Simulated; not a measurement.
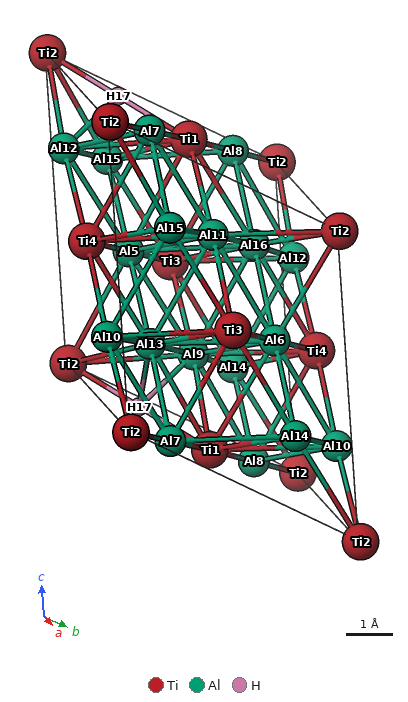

Fig. 1: The input geometry (ball-and-stick view of the cell of the calculation, seen slightly off an axis; atoms are numbered from 1 in the order of the input). Near neighbours in the crystal (not all of them lie inside the picture): Ti has 12 Al at 2.81 to 2.84 Å and 1 H at 1.93 Å; Ti has 12 Al at 2.76 to 2.83 Å; Al has 8 Al at 2.78 to 2.82 Å and 4 Ti at 2.81 to 2.84 Å; Al has 8 Al at 2.78 to 2.93 Å, 1 H at 2.07 Å and 4 Ti at 2.76 to 2.83 Å; H has 4 Al at 2.07 Å and 2 Ti at 1.93 Å.

# Ti$_{4}$Al$_{12}$H: single-point calculation

System: Ti$_{4}$Al$_{12}$H (defect cell, 17 atoms in the cell).
Method: DFT, PBE, plane waves, norm-conserving potentials, Ueff = 5 eV on Ti d, no spin polarisation.

The structure derives from a Materials Project entry. Figures and captions count atoms from 1; the log counts them from 0 in places.

The input:
```yaml
crystal:
  lattice:
    - [-3.9797267091, 3.9797267091, 3.9797267091]
    - [3.9797267091, -3.9797267091, 3.9797267091]
    - [3.9797267091, 3.9797267091, -3.9797267091]
  atoms:
    - { symbol: Ti, position: [0.4919874299, 0.4919874299, 0.0] }
    - { symbol: Ti, position: [0.0080125701, 0.0080125701, 0.0] }
    - { symbol: Ti, position: [0.0, 0.5, 0.5] }
    - { symbol: Ti, position: [0.5, 0.0, 0.5] }
    - { symbol: Al, position: [0.25, 0.25, 0.5] }
    - { symbol: Al, position: [0.75, 0.75, 0.5] }
    - { symbol: Al, position: [0.75, 0.25, 0.0] }
    - { symbol: Al, position: [0.25, 0.75, 0.0] }
    - { symbol: Al, position: [0.25, 0.5100025675, 0.2600025675] }
    - { symbol: Al, position: [0.75, -0.0032132856, 0.2467867144] }
    - { symbol: Al, position: [0.75, 0.5032132856, 0.7532132856] }
    - { symbol: Al, position: [0.25, -0.0100025675, 0.7399974325] }
    - { symbol: Al, position: [0.5100025675, 0.25, 0.2600025675] }
    - { symbol: Al, position: [-0.0032132856, 0.75, 0.2467867144] }
    - { symbol: Al, position: [-0.0100025675, 0.25, 0.7399974325] }
    - { symbol: Al, position: [0.5032132856, 0.75, 0.7532132856] }
    - { symbol: H, position: [0.25, 0.25, 0.0] }
basis:
  ecutwfc: 420
  xc_grid: 2
kpoints:
  mp_grid: { grid: [7, 7, 7], shift: [0.0, 0.0, 0.0] }
hamiltonian:
  xc: pbe
  hubbard: { sites: [{ species: Ti, l: d, u_eff: 5.0 }], double_counting: fll }
  pseudopotentials: { kind: nc, accuracy: standard }
scf:
  occupations: { method: gaussian, width: 0.1 }
output:
  forces: true
  eigenvalues: true
```

Machine: 4 threads of Intel Xeon @ 2.70GHz, 189 GiB of memory available, shared host.

Run as:
```bash
dft run input.yaml --threads 4 --pin off --max-ram 10240MiB --backend cpu --events-out ev --progress --plain --runs-dir out
```

Log:
```
Warning: basis.ecutwfc = 420 eV is below the records' recommended 1142.878222 eV, and the density's cutoff is lower with it unless basis.ecutrho_ratio is high enough to keep the records' density cutoff: compare with a run at a higher cutoff
Engine: dft, x86_64-unknown-linux-gnu
Pseudopotentials: kind: nc
Pseudopotential: Ti, nc, valence charge 12, recommended cutoff 1142.878222 eV (normal), Ti.nc.paw (PseudoDojo's, or run here from an input of PseudoDojo's; its table is named by hamiltonian.pseudopotentials.accuracy)
Pseudopotential: Al, nc, valence charge 3, recommended cutoff 544.227725 eV (normal), Al.nc.paw (PseudoDojo's, or run here from an input of PseudoDojo's; its table is named by hamiltonian.pseudopotentials.accuracy)
Pseudopotential: H, nc, valence charge 1, recommended cutoff 979.609905 eV (normal), H.nc.paw (PseudoDojo's, or run here from an input of PseudoDojo's; its table is named by hamiltonian.pseudopotentials.accuracy)
Functional definition: PBE
  parameter kappa = 0.804
  parameter beta = 0.06672455060314922
  exchange = pbe_x(kappa = kappa, mu = beta*pi^2/3)
  correlation = pbe_c(beta = beta)
Crystal: 17 atoms, lattice volume = 252.127 Å³
Basis set: ecut = 420 eV, 4921 PW (Γ), exchange–correlation on 96×96×96 points (8 copies of the dense FFT grid, shifted against one another)
Bands: 60, of which v1, the nominal top of the filled ones, is band 43 counted from 1 (42 counted from 0)
Symmetry: 16 space group operations
Space group: I4/mmm (ITA 139), of the structure as read, at distance tolerance 6.3e-5 Å
k-points: 40 of 343
Non-local potential: Ti, projectors of the file, l = 0: 2, l = 1: 2, l = 2: 2
Non-local potential: Al, projectors of the file, l = 0: 2, l = 1: 2, l = 2: 2
Non-local potential: H, projectors of the file, l = 0: 2, l = 1: 1
Initial density: superposition of atomic densities (chi_scale 0.1, normalization cell, long waves of neutral atoms under a Hubbard term (reshape's long-wave potential 0.03 eV rms, cloud 1.91 Å wide))
Initial wavefunctions: pseudopotential atomic-orbital guess
Functional: x = pbe(κ = 0.804, μ = 0.2195149727645171), c = pbe(β = 0.06672455060314922)
SCF iter   1: F=—  HF=-7196.567169 eV  |F-HF|=—  |Δ(HF+E_count)|=         —  Δρ=1.12e-1  dr2=4.20e1  ethr=3.10e-3  ⟨swp⟩=9.8  Hψ=12053  notcnv=0
preconditioner: auto → Kerker (q_TF=auto, 2.276 Å⁻¹)  [metal: Δε(μ)=0.032 eV  Ē_g=6.831 eV  σ=0.100 eV  W_gap=0.18  n_scr=54 (ndim 8)  ℏωp=17.0 eV  f_vac=0.000  D(μ)=7.98/eV (n_scr^D=54)]
SCF iter   2: F=—  HF=-7184.468535 eV  |F-HF|=—  |Δ(HF+E_count)|=    1.21e1  Δρ=4.15e-2  dr2=5.08e0  ethr=3.10e-3  ⟨swp⟩=4.5  Hψ=5914  notcnv=0  defer=355
SCF iter   3: F=—  HF=-7184.632607 eV  |F-HF|=—  |Δ(HF+E_count)|=   1.64e-1  Δρ=2.82e-2  dr2=2.93e0  ethr=3.10e-3  ⟨swp⟩=5.2  Hψ=5856  notcnv=1  defer=365
SCF iter   4: F=—  HF=-7184.732824 eV  |F-HF|=—  |Δ(HF+E_count)|=   1.00e-1  Δρ=1.68e-2  dr2=9.86e-1  ethr=3.10e-3  ⟨swp⟩=4.8  Hψ=5216  notcnv=0  defer=348
SCF iter   5: F=—  HF=-7184.698649 eV  |F-HF|=—  |Δ(HF+E_count)|=   3.42e-2  Δρ=1.39e-2  dr2=7.75e-1  ethr=1.16e-3  ⟨swp⟩=1.8  Hψ=2479  notcnv=0  defer=356
SCF iter   6: F=—  HF=-7184.592007 eV  |F-HF|=—  |Δ(HF+E_count)|=   1.07e-1  Δρ=8.15e-3  dr2=2.88e-1  ethr=9.11e-4  ⟨swp⟩=1.9  Hψ=2173  notcnv=0  defer=357
SCF iter   7: F=—  HF=-7184.549341 eV  |F-HF|=—  |Δ(HF+E_count)|=   4.27e-2  Δρ=1.10e-3  dr2=3.90e-3  ethr=3.39e-4  ⟨swp⟩=3.4  Hψ=3662  notcnv=0  defer=360
SCF iter   8: F=—  HF=-7184.549077 eV  |F-HF|=—  |Δ(HF+E_count)|=   2.64e-4  Δρ=3.88e-4  dr2=5.45e-4  ethr=4.59e-6  ⟨swp⟩=2.2  Hψ=4166  notcnv=0  defer=355
SCF iter   9: F=—  HF=-7184.549015 eV  |F-HF|=—  |Δ(HF+E_count)|=   6.21e-5  Δρ=4.61e-5  dr2=6.48e-6  ethr=6.41e-7  ⟨swp⟩=2.6  Hψ=3388  notcnv=0  defer=355
SCF iter  10: F=—  HF=-7184.548767 eV  |F-HF|=—  |Δ(HF+E_count)|=   2.47e-4  Δρ=3.72e-5  dr2=6.24e-6  ethr=7.63e-9  ⟨swp⟩=2.9  Hψ=4251  notcnv=0  defer=360
SCF iter  11: F=—  HF=-7184.548767 eV  |F-HF|=—  |Δ(HF+E_count)|=   6.67e-8  Δρ=1.86e-5  dr2=1.93e-6  ethr=7.34e-9  ⟨swp⟩=2.8  Hψ=3406  notcnv=0  defer=360
SCF iter  12: F=—  HF=-7184.548767 eV  |F-HF|=—  |Δ(HF+E_count)|=  6.82e-10  Δρ=8.09e-6  dr2=2.89e-7  ethr=2.27e-9  ⟨swp⟩=2.0  Hψ=2351  notcnv=0  defer=360
SCF iter  13: F=-7184.548767 eV  HF=-7184.548767 eV  |F-HF|=2.91e-8  |Δ(HF+E_count)|=   3.96e-8  Δρ=3.46e-6  dr2=4.21e-8  ethr=1.18e-10  ⟨swp⟩=17.6  Hψ=15186  notcnv=0
SCF 1 converged in 13 iterations: F = -7184.548767 eV  dr2 = 4.21e-8
```

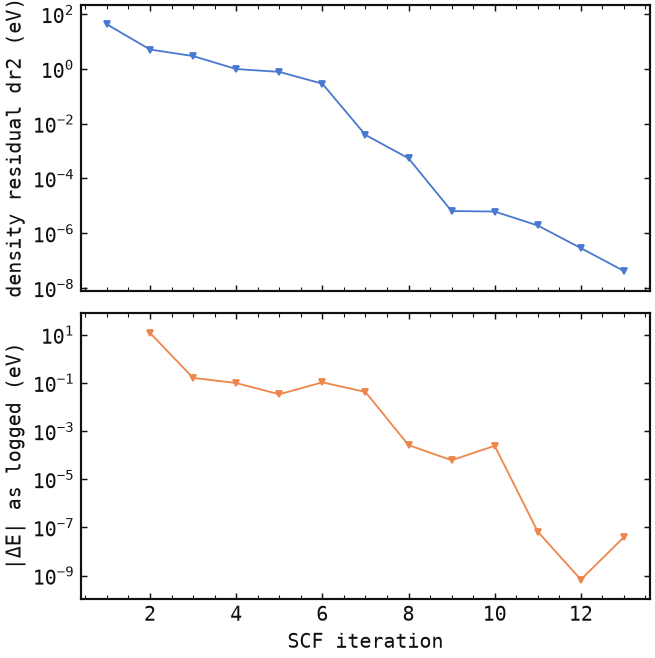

Fig. 2: Convergence of the self-consistent field: density residual dr2 and size of the energy change against the SCF iteration. The residual falls at every step.

```
SCF converged after 13 iterations
Free energy (F): -7184.548767 eV
Harris-Foulkes:  -7184.548767 eV  (|F-HF|=2.91e-8)
Internal energy: -7184.499640 eV  (E = F + TS)
E sigma→0 (E₀):  -7184.524204 eV
Entropy (-TS):   -0.049127 eV (-2.890 meV/atom)
Fermi energy:    10.847544 eV
--- Per-component energies (eV) ---
  E_band       = -699.558600
  E_kinetic    = 2706.174032
  E_local      = -6137.789772  (includes V_loc(G=0)·N_el)
  E_nonlocal   = 256.759010
  E_hartree    = 1940.809165
  E_xc         = -1304.713559
  E_vxc        = -1416.753725  (∫ρ·V_xc dr)
  E_hubbard    = 18.629200  (on-site DFT+U / exact-exchange correction)
  E_vhub       = 10.448719  (the Hubbard potential's part of the band-sum identity)
  E_ewald      = -4664.367716
  E_smearing   = -0.049127  (= −TS)
  E_closure    = -0.000000  (closes the sum)
  Σ components = -7184.548767   (vs F -7184.548767, Δ=0.00e0)
--- Forces (eV/Å), atoms counted from 1 ---
  atom   1  Ti     0.00000000     0.00000000     0.25846325
  atom   2  Ti     0.00000000    -0.00000000    -0.25846325
  atom   3  Ti     0.00000000     0.00000000     0.00000000
  atom   4  Ti     0.00000000     0.00000000     0.00000000
  atom   5  Al    -0.00000000     0.00000000    -0.00000000
  atom   6  Al    -0.00000000     0.00000000     0.00000000
  atom   7  Al    -0.00000000    -0.00000000     0.00000000
  atom   8  Al    -0.00000000    -0.00000000     0.00000000
  atom   9  Al    -0.05958648     0.00000000    -0.00000000
  atom  10  Al     0.00413531     0.00000000     0.00000000
  atom  11  Al    -0.00413531     0.00000000     0.00000000
  atom  12  Al     0.05958648     0.00000000     0.00000000
  atom  13  Al    -0.00000000    -0.05958648     0.00000000
  atom  14  Al    -0.00000000     0.00413531     0.00000000
  atom  15  Al    -0.00000000     0.05958648     0.00000000
  atom  16  Al     0.00000000    -0.00413531    -0.00000000
  atom  17  H      0.00000000     0.00000000     0.00000000
  max |Σ_I F_I| component: 5.59e-17 eV/Å
--- Band table (eV; the first three rows and the last of 40) ---
  k-point 0: bands = ["-49.8328", "-49.8154", "-49.8021", "-49.7950", "-26.8732", "-26.8552", "-26.8366", "-26.8366", "-26.8326", "-26.8326", "-26.8246", "-26.8246", "-26.8225", "-26.8195", "-26.8195", "-26.8175", "-0.5589", "2.2283", "3.4129", "3.4129", "3.4699", "4.1959", "4.2630", "4.2630", "4.3184", "4.3184", "4.8873", "5.3574", "5.3963", "7.3871", "8.1274", "8.2044", "8.2044", "8.2451", "9.3597", "9.3597", "9.4742", "9.4742", "9.4861", "9.5532", "10.8209", "11.0889", "11.0889", "11.1244", "11.4784", "11.4784", "11.5043", "11.6785", "11.7895", "11.8565", "11.8757", "12.3513", "12.5141", "12.9937", "13.1537", "13.2894", "13.3265", "13.7980", "13.8847", "13.8847"]
  k-point 1: bands = ["-49.8499", "-49.8309", "-49.8101", "-49.7891", "-26.8770", "-26.8595", "-26.8477", "-26.8410", "-26.8386", "-26.8333", "-26.8263", "-26.8255", "-26.8226", "-26.8210", "-26.8202", "-26.8173", "-0.4690", "2.0472", "2.9633", "3.1873", "3.5848", "4.0976", "4.1039", "4.3459", "4.4213", "4.5778", "5.5480", "5.7305", "5.7635", "7.0393", "7.1813", "8.2635", "8.3242", "9.0101", "9.0973", "9.2419", "9.3263", "9.3531", "9.4192", "9.5377", "10.7159", "10.7761", "10.9659", "10.9784", "11.1295", "11.1956", "11.5228", "11.9588", "12.0730", "12.1484", "12.2746", "12.4907", "12.5613", "12.8850", "13.0597", "13.1305", "13.2674", "13.7393", "14.0680", "14.1712"]
  k-point 2: bands = ["-49.8668", "-49.8297", "-49.8132", "-49.8054", "-26.8762", "-26.8657", "-26.8476", "-26.8449", "-26.8375", "-26.8373", "-26.8294", "-26.8281", "-26.8273", "-26.8253", "-26.8246", "-26.8230", "-0.2060", "1.5964", "2.3596", "2.9096", "3.7978", "3.8079", "3.9184", "4.5971", "4.9394", "5.3176", "6.1532", "6.3120", "6.4682", "6.4989", "6.8781", "8.0001", "8.3273", "8.3354", "8.6773", "8.9665", "8.9956", "9.0250", "9.7077", "10.2209", "10.3594", "10.3925", "10.6359", "10.6803", "10.9714", "11.4582", "11.9457", "11.9495", "12.0276", "12.3258", "12.6812", "12.7109", "12.8972", "12.9649", "13.1360", "13.2570", "13.3533", "13.5463", "13.6006", "13.6070"]
  k-point 39: bands = ["-49.8233", "-49.8170", "-49.8046", "-49.7934", "-26.8673", "-26.8552", "-26.8464", "-26.8342", "-26.8339", "-26.8329", "-26.8287", "-26.8225", "-26.8225", "-26.8222", "-26.8119", "-26.8114", "0.6485", "1.5044", "1.8101", "2.1514", "2.5346", "2.7354", "4.9066", "5.0315", "5.4329", "5.7968", "6.3159", "6.6598", "6.9713", "7.8113", "8.1595", "8.1822", "8.3693", "8.4326", "8.4559", "8.4771", "8.8725", "8.9223", "10.2196", "10.6760", "10.7139", "10.7315", "10.8578", "10.9439", "11.0185", "11.0245", "11.2370", "11.3517", "11.5067", "11.6771", "11.7363", "11.8958", "11.9849", "11.9863", "12.5854", "12.8206", "12.9782", "13.3052", "13.4588", "13.9542"]
Occupation matrices written to [file]
```

Results in brief:

```json
{"quantity": "outcome", "value": "converged"}
{"quantity": "electrons treated", "value": "85"}
{"quantity": "free energy", "value": "−7184.5488 eV"}
{"quantity": "Fermi energy", "value": "10.848 eV"}
{"quantity": "gap on the k-point mesh", "value": "none (metallic)"}
{"quantity": "largest force (length of the vector)", "value": "0.258 eV/Å"}
{"quantity": "wall time", "value": "20 s (CPU time 73 s)"}
{"quantity": "peak memory", "value": "1.3 GiB"}
```

Remarks:

Settings chosen away from the usual ones: hamiltonian.hubbard set to {"sites": [{"species": "Ti", "l": "d", "u_eff": 5.0}], "double_counting": "fll"}; hamiltonian.pseudopotentials set to {"kind": "nc", "accuracy": "standard"}. These settings are looser than, or depart from, a standard set-up, so the numbers are not reference values for this system. Warnings of the run: the cutoff is below the recommended one.
